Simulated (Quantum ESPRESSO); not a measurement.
# Collinear magnetic orders of FeGe with Quantum ESPRESSO

Wanted: the moments of FeGe and the energy of each order that was tried.

Program: Quantum ESPRESSO 7.5. Level of theory: PBE; plane waves with GBRV 1.5 PBE potentials, no spin-orbit coupling. Results are calculated unless marked as measured.

### Step 1. Starting point

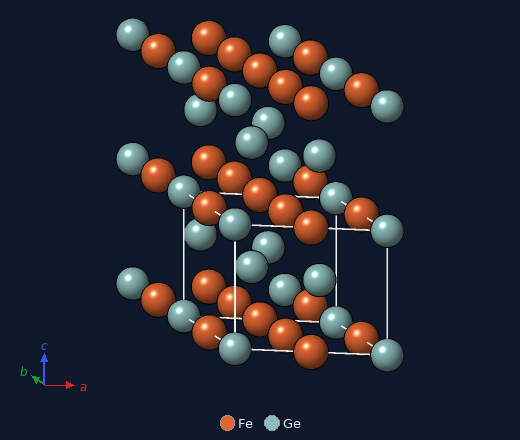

The cell as given, slightly off an axis (iron orange, germanium teal). 1×2×2 cells are drawn. Some periodic images of atoms are drawn too.

The cell comes from Materials Project 2023-11-01, a database of computed structures, and need not be the stable phase.

### Step 2. Start 1: ferro +++

The signs are those of the starting moments on the seeded atoms, the atoms that are given a moment.

Input file pw.in:

```
&CONTROL
  calculation = 'scf'
  prefix = 'pwscf'
  outdir = './tmp'
  pseudo_dir = './pseudo'
  disk_io = 'nowf'
/
&SYSTEM
  ibrav = 0
  celldm(1) = 8
  nat = 6
  ntyp = 2
  ecutwfc = 40
  ecutrho = 280
  nbnd = 61
  occupations = 'smearing'
  smearing = 'fd'
  degauss = 0.00367493
  nspin = 2
  starting_magnetization(1) = 0.175
  starting_magnetization(2) = 0
/
&ELECTRONS
  conv_thr = 1.2d-08
  electron_maxstep = 150
  mixing_beta = 0.3
/
ATOMIC_SPECIES
Fe     55.8450 fe_pbe_v1.5.uspp.F.UPF
Ge     72.6300 ge_pbe_v1.4.uspp.F.UPF
CELL_PARAMETERS alat
   1.1805124618065    0.0000000000000    0.0000000000000
  -0.5902562309033    1.0223537814049    0.0000000000000
   0.0000000000000    0.0000000000000    0.9722077182275
ATOMIC_POSITIONS crystal
Fe      0.5000000000    0.0000000000    0.0000000000
Fe      0.5000000000    0.5000000000    0.0000000000
Fe      0.0000000000    0.5000000000    0.0000000000
Ge      0.0000000000    0.0000000000    0.0000000000
Ge      0.3333333300    0.6666666700    0.5000000000
Ge      0.6666666700    0.3333333300    0.5000000000
K_POINTS automatic
8 8 8 0 0 0
```

Launch:

```bash
$ OMP_NUM_THREADS=1 mpirun -n 4 pw.x -nk 4 -in pw.in > pw.out
```

Output:

```text
Program PWSCF v.7.5 starts

     Message from routine setup:
     using ibrav=0 with symmetry is DISCOURAGED, use correct ibrav instead

     K-points division:     npool     =       4
     Subspace diagonalization in iterative solution of the eigenvalue problem:

     G-vector sticks info
     --------------------
     sticks:   dense  smooth     PW     G-vecs:    dense   smooth      PW
     Sum        1723     979    295                47519    20533    3383

     Using Slab Decomposition

     bravais-lattice index     =            0
     lattice parameter (alat)  =       8.0000  a.u.
     unit-cell volume          =     600.7597 (a.u.)^3
     number of atoms/cell      =            6
     number of atomic types    =            2
     number of electrons       =        90.00
     number of Kohn-Sham states=           61
     kinetic-energy cutoff     =      40.0000  Ry
     charge density cutoff     =     280.0000  Ry
     scf convergence threshold =      1.2E-08
     mixing beta               =       0.3000
     number of iterations used =            8  plain     mixing
     Exchange-correlation=  SLA  PW   PBX  PBC
                           (   1   4   3   4   0   0   0)

     celldm(1)=   8.000000  celldm(2)=   0.000000  celldm(3)=   0.000000
     celldm(4)=   0.000000  celldm(5)=   0.000000  celldm(6)=   0.000000

     crystal axes: (cart. coord. in units of alat)
               a(1) = (   1.180512   0.000000   0.000000 )
               a(2) = (  -0.590256   1.022354   0.000000 )
               a(3) = (   0.000000   0.000000   0.972208 )

     reciprocal axes: (cart. coord. in units 2 pi/alat)
               b(1) = (  0.847090  0.489067 -0.000000 )
               b(2) = (  0.000000  0.978135  0.000000 )
               b(3) = (  0.000000 -0.000000  1.028587 )

     PseudoPot. # 1 for Fe read from file:
     fe_pbe_v1.5.uspp.F.UPF
     Pseudo is Ultrasoft + core correction, Zval = 16.0
     Generated by new atomic code, or converted to UPF format
     Using radial grid of  861 points,  6 beta functions with:
                l(1) =   0
                l(2) =   0
                l(3) =   1
                l(4) =   1
                l(5) =   2
                l(6) =   2
     Q(r) pseudized with  8 coefficients,  rinner =    1.000   1.000   1.000
                                                       1.000   1.000

     PseudoPot. # 2 for Ge read from file:
     ge_pbe_v1.4.uspp.F.UPF
     Pseudo is Ultrasoft + core correction, Zval = 14.0
     Generated by new atomic code, or converted to UPF format
     Using radial grid of  873 points,  6 beta functions with:
                l(1) =   0
                l(2) =   0
                l(3) =   1
                l(4) =   1
                l(5) =   2
                l(6) =   2
     Q(r) pseudized with  8 coefficients,  rinner =    1.400   1.400   1.400
                                                       1.400   1.400

     atomic species   valence    mass     pseudopotential
     Fe               16.00    55.84500     Fe( 1.00)
     Ge               14.00    72.63000     Ge( 1.00)

     Starting magnetic structure
     atomic species   magnetization
     Fe              0.175
     Ge              0.000

     24 Sym. Ops., with inversion, found

   Cartesian axes

     site n.     atom                  positions (alat units)
         1        Fe     tau(   1) = (   0.5902562   0.0000000   0.0000000  )
         2        Fe     tau(   2) = (   0.2951281   0.5111769   0.0000000  )
         3        Fe     tau(   3) = (  -0.2951281   0.5111769   0.0000000  )
         4        Ge     tau(   4) = (   0.0000000   0.0000000   0.0000000  )
         5        Ge     tau(   5) = (  -0.0000000   0.6815692   0.4861039  )
         6        Ge     tau(   6) = (   0.5902562   0.3407846   0.4861039  )

     number of k points=    50  Fermi-Dirac smearing, width (Ry)=  0.0037
                       cart. coord. in units 2pi/alat
        k(    1) = (   0.0000000   0.0000000   0.0000000), wk =   0.0019531
        k(    2) = (   0.0000000   0.0000000   0.1285733), wk =   0.0039062
        k(    3) = (   0.0000000   0.0000000   0.2571467), wk =   0.0039062
        k(    4) = (   0.0000000   0.0000000   0.3857200), wk =   0.0039062
        k(    5) = (   0.0000000   0.0000000  -0.5142934), wk =   0.0019531
        [... 45 further k-points ...]

     Dense  grid:    47519 G-vectors     FFT dimensions: (  54,  54,  45)

     Smooth grid:    20533 G-vectors     FFT dimensions: (  40,  40,  32)

     Check: negative core charge=   -0.000030
     Generating pointlists ...
     new r_m :   0.2435 (alat units)  1.9478 (a.u.) for type    1
     new r_m :   0.2435 (alat units)  1.9478 (a.u.) for type    2

     Initial potential from superposition of free atoms

     starting charge      86.9974, renormalised to      90.0000
     Starting wfcs are   66 randomized atomic wfcs

     Self-consistent Calculation

     iteration #  1     ecut=    40.00 Ry     beta= 0.30
     Davidson diagonalization with overlap
     ethr =  1.00E-02,  avg # of iterations =  4.6

     total energy              =   -1391.51132311 Ry
     estimated scf accuracy    <       3.67580502 Ry

     total magnetization       =     4.73 Bohr mag/cell
     absolute magnetization    =     5.38 Bohr mag/cell

     iteration #  2     ecut=    40.00 Ry     beta= 0.30
     Davidson diagonalization with overlap
     ethr =  4.08E-03,  avg # of iterations =  2.1

     total energy              =   -1391.69790129 Ry
     estimated scf accuracy    <       2.74476952 Ry

     total magnetization       =     5.59 Bohr mag/cell
     absolute magnetization    =     6.22 Bohr mag/cell

     iteration #  3     ecut=    40.00 Ry     beta= 0.30
     Davidson diagonalization with overlap
     ethr =  3.05E-03,  avg # of iterations =  2.0

     total energy              =   -1391.96672793 Ry
     estimated scf accuracy    <       0.41672607 Ry

     total magnetization       =     5.13 Bohr mag/cell
     absolute magnetization    =     5.95 Bohr mag/cell

     [... further iterations left out ...]

     iteration # 13     ecut=    40.00 Ry     beta= 0.30
     Davidson diagonalization with overlap
     ethr =  1.89E-09,  avg # of iterations =  2.2

     total energy              =   -1392.03761135 Ry
     estimated scf accuracy    <       0.00000046 Ry

     total magnetization       =     4.33 Bohr mag/cell
     absolute magnetization    =     5.13 Bohr mag/cell

     iteration # 14     ecut=    40.00 Ry     beta= 0.30
     Davidson diagonalization with overlap
     ethr =  5.10E-10,  avg # of iterations =  2.0

     total energy              =   -1392.03761146 Ry
     estimated scf accuracy    <       0.00000012 Ry

     total magnetization       =     4.34 Bohr mag/cell
     absolute magnetization    =     5.14 Bohr mag/cell

     iteration # 15     ecut=    40.00 Ry     beta= 0.30
     Davidson diagonalization with overlap
     ethr =  1.38E-10,  avg # of iterations =  2.5

     total energy              =   -1392.03761183 Ry
     estimated scf accuracy    <       0.00000003 Ry

     total magnetization       =     4.33 Bohr mag/cell
     absolute magnetization    =     5.13 Bohr mag/cell

     iteration # 16     ecut=    40.00 Ry     beta= 0.30
     Davidson diagonalization with overlap
     ethr =  3.64E-11,  avg # of iterations =  2.3

     Magnetic moment per site  (integrated on atomic sphere of radius R)
     atom   1 (R=0.243)  charge= 14.5660  magn=  1.5538
     atom   2 (R=0.243)  charge= 14.5660  magn=  1.5538
     atom   3 (R=0.243)  charge= 14.5660  magn=  1.5538
     atom   4 (R=0.243)  charge= 11.8844  magn= -0.0775
     atom   5 (R=0.243)  charge= 11.9038  magn= -0.0520
     atom   6 (R=0.243)  charge= 11.9038  magn= -0.0520

     End of self-consistent calculation

     Number of k-points >= 100: set verbosity='high' to print the bands.

     the Fermi energy is    14.1641 ev

!    total energy              =   -1392.03761192 Ry
     estimated scf accuracy    <          5.3E-09 Ry
     smearing contrib. (-TS)   =      -0.00313884 Ry
     internal energy E=F+TS    =   -1392.03447307 Ry

     The total energy is F=E-TS. E is the sum of the following terms:
     one-electron contribution =    -813.13768433 Ry
     hartree contribution      =     475.09515848 Ry
     xc contribution           =    -262.71986280 Ry
     ewald contribution        =    -791.27208442 Ry

     total magnetization       =     4.33 Bohr mag/cell
     absolute magnetization    =     5.13 Bohr mag/cell

     convergence has been achieved in  16 iterations

=------------------------------------------------------------------------------=
   JOB DONE.
=------------------------------------------------------------------------------=
```

It took 1.8 min on 4 MPI ranks of Intel Xeon 6975P-C (Granite Rapids), shared host; peak memory 0.72 GiB.

Spin moment in the atom's sphere by atom:

```
atom  spin moment in the atom's sphere (μB)
 Fe1                                   1.55
 Fe2                                   1.55
 Fe3                                   1.55
 Ge4                                  -0.08
 Ge5                                  -0.05
 Ge6                                  -0.05
```

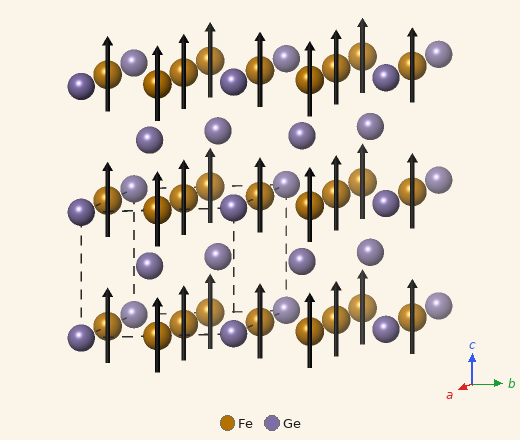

Spin moment in the atom's sphere as arrows, the longest 1.55 μB. Up and down stand for the sign. Arrows give size and sign along the axis of quantisation, drawn up and down the page. 1×2×2 cells are drawn. Some periodic images of atoms are drawn too.

Numbers from this step:

- smearing term TS: 0.04271 eV
- magnetization: 4.333 μB
- absolute magnetization: 5.133 μB
- final state: ferromagnetic

### Step 3. Run 2, typed as antiferro q=(0,1/2,1/2) +−+−−+

The cell is doubled to 12 atoms to hold this order. The wavevector q is in fractions of the reciprocal vectors of the crystal's primitive cell, as the cells of these inputs are built from it; moments change sign between cells as cos(2π q·R).

Input file pw.in:

```
&CONTROL
  calculation = 'scf'
  prefix = 'pwscf'
  outdir = './tmp'
  pseudo_dir = './pseudo'
  disk_io = 'nowf'
/
&SYSTEM
  ibrav = 0
  celldm(1) = 8
  nat = 12
  ntyp = 3
  ecutwfc = 40
  ecutrho = 280
  nbnd = 110
  occupations = 'smearing'
  smearing = 'fd'
  degauss = 0.00367493
  nspin = 2
  starting_magnetization(1) = 0.175
  starting_magnetization(2) = -0.175
  starting_magnetization(3) = 0
/
&ELECTRONS
  conv_thr = 2.4d-08
  electron_maxstep = 150
  mixing_beta = 0.3
/
ATOMIC_SPECIES
Fe1    55.8450 fe_pbe_v1.5.uspp.F.UPF
Fe2    55.8450 fe_pbe_v1.5.uspp.F.UPF
Ge     72.6300 ge_pbe_v1.4.uspp.F.UPF
CELL_PARAMETERS alat
   1.1805124618065    0.0000000000000    0.0000000000000
  -1.1805124618065    2.0447075628099    0.0000000000000
  -0.5902562309033    1.0223537814049    0.9722077182275
ATOMIC_POSITIONS crystal
Fe1     0.5000000000    0.0000000000    0.0000000000
Fe2     0.5000000000    0.5000000000    0.0000000000
Fe1     0.5000000000    0.2500000000    0.0000000000
Fe2     0.5000000000    0.7500000000    0.0000000000
Fe2     0.0000000000    0.2500000000    0.0000000000
Fe1     0.0000000000    0.7500000000    0.0000000000
Ge      0.0000000000    0.0000000000    0.0000000000
Ge      0.0000000000    0.5000000000    0.0000000000
Ge      0.3333333300    0.0833333350    0.5000000000
Ge      0.3333333300    0.5833333350    0.5000000000
Ge      0.6666666700    0.9166666650    0.5000000000
Ge      0.6666666700    0.4166666650    0.5000000000
K_POINTS automatic
8 4 8 0 0 0
```

Output:

```text
[banner, memory and clock lines left out]
Program PWSCF v.7.5 starts

     Message from routine setup:
     using ibrav=0 with symmetry is DISCOURAGED, use correct ibrav instead

     bravais-lattice index     =            0
     lattice parameter (alat)  =       8.0000  a.u.
     unit-cell volume          =    1201.5194 (a.u.)^3
     number of atoms/cell      =           12
     number of atomic types    =            3
     number of electrons       =       180.00
     number of Kohn-Sham states=          110
     kinetic-energy cutoff     =      40.0000  Ry
     charge density cutoff     =     280.0000  Ry
     scf convergence threshold =      2.4E-08
     mixing beta               =       0.3000
     number of iterations used =            8  plain     mixing
     Exchange-correlation=  SLA  PW   PBX  PBC
                           (   1   4   3   4   0   0   0)

     celldm(1)=   8.000000  celldm(2)=   0.000000  celldm(3)=   0.000000
     celldm(4)=   0.000000  celldm(5)=   0.000000  celldm(6)=   0.000000

     crystal axes: (cart. coord. in units of alat)
               a(1) = (   1.180512   0.000000   0.000000 )
               a(2) = (  -1.180512   2.044708   0.000000 )
               a(3) = (  -0.590256   1.022354   0.972208 )

     reciprocal axes: (cart. coord. in units 2 pi/alat)
               b(1) = (  0.847090  0.489067  0.000000 )
               b(2) = (  0.000000  0.489067 -0.514293 )
               b(3) = (  0.000000 -0.000000  1.028587 )

     PseudoPot. # 1 for Fe read from file:
     fe_pbe_v1.5.uspp.F.UPF
     Pseudo is Ultrasoft + core correction, Zval = 16.0

     PseudoPot. # 2 for Fe read from file:
     fe_pbe_v1.5.uspp.F.UPF
     Pseudo is Ultrasoft + core correction, Zval = 16.0

     PseudoPot. # 3 for Ge read from file:
     ge_pbe_v1.4.uspp.F.UPF
     Pseudo is Ultrasoft + core correction, Zval = 14.0

     atomic species   valence    mass     pseudopotential
     Fe1              16.00    55.84500     Fe( 1.00)
     Fe2              16.00    55.84500     Fe( 1.00)
     Ge               14.00    72.63000     Ge( 1.00)

     Starting magnetic structure
     atomic species   magnetization
     Fe1             0.175
     Fe2            -0.175
     Ge              0.000

      4 Sym. Ops. (no inversion) found

   Cartesian axes

     site n.     atom                  positions (alat units)
         1        Fe1    tau(   1) = (   0.5902562   0.0000000   0.0000000  )
         2        Fe2    tau(   2) = (   0.0000000   1.0223538   0.0000000  )
         3        Fe1    tau(   3) = (   0.2951281   0.5111769   0.0000000  )
         4        Fe2    tau(   4) = (  -0.2951281   1.5335307   0.0000000  )
         5        Fe2    tau(   5) = (  -0.2951281   0.5111769   0.0000000  )
         6        Fe1    tau(   6) = (  -0.8853843   1.5335307   0.0000000  )
         7        Ge     tau(   7) = (   0.0000000   0.0000000   0.0000000  )
         8        Ge     tau(   8) = (  -0.5902562   1.0223538   0.0000000  )
         9        Ge     tau(   9) = (  -0.0000000   0.6815692   0.4861039  )
        10        Ge     tau(  10) = (  -0.5902562   1.7039230   0.4861039  )
        11        Ge     tau(  11) = (  -0.5902562   2.3854922   0.4861039  )
        12        Ge     tau(  12) = (   0.0000000   1.3631384   0.4861039  )

     number of k points=    55  Fermi-Dirac smearing, width (Ry)=  0.0037
                       cart. coord. in units 2pi/alat
        k(    1) = (   0.0000000   0.0000000   0.0000000), wk =   0.0039062
        k(    2) = (   0.0000000   0.0000000   0.1285733), wk =   0.0078125
        k(    3) = (   0.0000000   0.0000000   0.2571467), wk =   0.0078125
        k(    4) = (   0.0000000   0.0000000   0.3857200), wk =   0.0078125
        k(    5) = (   0.0000000   0.0000000  -0.5142934), wk =   0.0039062
        [... 50 further k-points ...]

     Dense  grid:    95007 G-vectors     FFT dimensions: (  54, 108,  72)

     Smooth grid:    41081 G-vectors     FFT dimensions: (  40,  80,  50)

     Check: negative core charge=   -0.000030
     Generating pointlists ...
     new r_m :   0.2435 (alat units)  1.9478 (a.u.) for type    1
     new r_m :   0.2435 (alat units)  1.9478 (a.u.) for type    2
     new r_m :   0.2435 (alat units)  1.9478 (a.u.) for type    3

     Initial potential from superposition of free atoms

     starting charge     173.9947, renormalised to     180.0000
     Starting wfcs are  132 randomized atomic wfcs

     Self-consistent Calculation

     iteration #  1     ecut=    40.00 Ry     beta= 0.30
     Davidson diagonalization with overlap
     ethr =  1.00E-02,  avg # of iterations =  2.2

     total energy              =   -2782.72701991 Ry
     estimated scf accuracy    <       7.95337120 Ry

     total magnetization       =     0.00 Bohr mag/cell
     absolute magnetization    =    10.00 Bohr mag/cell

     iteration #  2     ecut=    40.00 Ry     beta= 0.30
     Davidson diagonalization with overlap
     ethr =  4.42E-03,  avg # of iterations =  2.2

     total energy              =   -2782.98864828 Ry
     estimated scf accuracy    <       8.78349854 Ry

     total magnetization       =    -0.00 Bohr mag/cell
     absolute magnetization    =    12.30 Bohr mag/cell

     [... further iterations left out ...]

     iteration # 23     ecut=    40.00 Ry     beta= 0.30
     Davidson diagonalization with overlap
     ethr =  8.94E-11,  avg # of iterations =  2.2

     total energy              =   -2784.02556405 Ry
     estimated scf accuracy    <       0.00000004 Ry

     total magnetization       =     0.00 Bohr mag/cell
     absolute magnetization    =    11.23 Bohr mag/cell

     iteration # 24     ecut=    40.00 Ry     beta= 0.30
     Davidson diagonalization with overlap
     ethr =  2.38E-11,  avg # of iterations =  2.6

     Magnetic moment per site  (integrated on atomic sphere of radius R)
     atom   1 (R=0.243)  charge= 14.5565  magn=  1.8014
     atom   2 (R=0.243)  charge= 14.5564  magn= -1.8014
     atom   3 (R=0.243)  charge= 14.5682  magn=  1.6690
     atom   4 (R=0.243)  charge= 14.5682  magn= -1.6684
     atom   5 (R=0.243)  charge= 14.5682  magn= -1.6684
     atom   6 (R=0.243)  charge= 14.5682  magn=  1.6690
     atom   7 (R=0.243)  charge= 11.8899  magn= -0.0210
     atom   8 (R=0.243)  charge= 11.8899  magn=  0.0210
     atom   9 (R=0.243)  charge= 11.9102  magn=  0.0000
     atom  10 (R=0.243)  charge= 11.9102  magn= -0.0000
     atom  11 (R=0.243)  charge= 11.9102  magn= -0.0000
     atom  12 (R=0.243)  charge= 11.9102  magn= -0.0000

     End of self-consistent calculation

     Number of k-points >= 100: set verbosity='high' to print the bands.

     the Fermi energy is    13.9769 ev

!    total energy              =   -2784.02556407 Ry
     estimated scf accuracy    <       0.00000001 Ry
     smearing contrib. (-TS)   =      -0.00726339 Ry
     internal energy E=F+TS    =   -2784.01830068 Ry

     The total energy is F=E-TS. E is the sum of the following terms:
     one-electron contribution =   -1626.45132447 Ry
     hartree contribution      =     950.50391151 Ry
     xc contribution           =    -525.52671888 Ry
     ewald contribution        =   -1582.54416883 Ry

     total magnetization       =     0.00 Bohr mag/cell
     absolute magnetization    =    11.23 Bohr mag/cell

     convergence has been achieved in  24 iterations
```

Elapsed: 16 min, on 4 MPI ranks; peak memory 1.9 GiB; 64 min of CPU time.

Spin moment in the atom's sphere by atom:

```
atom  spin moment in the atom's sphere (μB)
 Fe1                                   1.80
 Fe2                                  -1.80
 Fe3                                   1.67
 Fe4                                  -1.67
 Fe5                                  -1.67
 Fe6                                   1.67
 Ge7                                  -0.02
 Ge8                                   0.02
 Ge9                                   0.00
Ge10                                   0.00
Ge11                                   0.00
Ge12                                   0.00
```

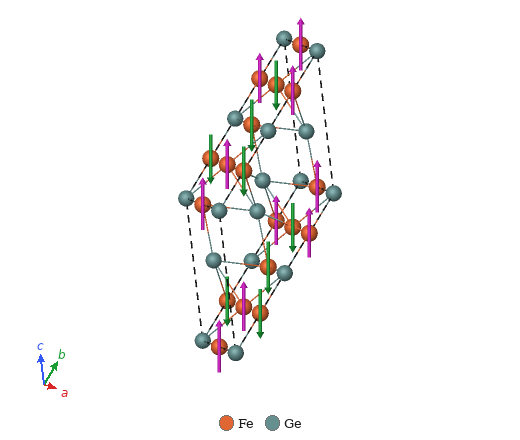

Spin moment in the atom's sphere as arrows, the longest 1.80 μB. Up and down stand for the sign. Arrows give size and sign along the axis of quantisation, drawn up and down the page. The two directions have two colours. Some periodic images of atoms are drawn too.

This step gave:

```
smearing term TS       : 0.09882 eV
magnetization          : 0 μB
absolute magnetization : 11.23 μB
final state            : antiferromagnetic
```

(Continued in part 2 of 2.)

[Logs and program files are shortened in this print: banners, set-up blocks, solver, clock and traceback lines can be left out without a mark of their own.]

[Logs are printed without paths, hosts, clocks, repeated set-up lines and the standing remarks that a program may print on its own settings, such as how far it seeks lower states.]

[Hosts, paths, dates, database ids (printed as entryN), source tags and the programs' standing remarks are cut or masked in the printed files.]

[Where a cell is said to come from a database of computed structures, the database is the Materials Project.]
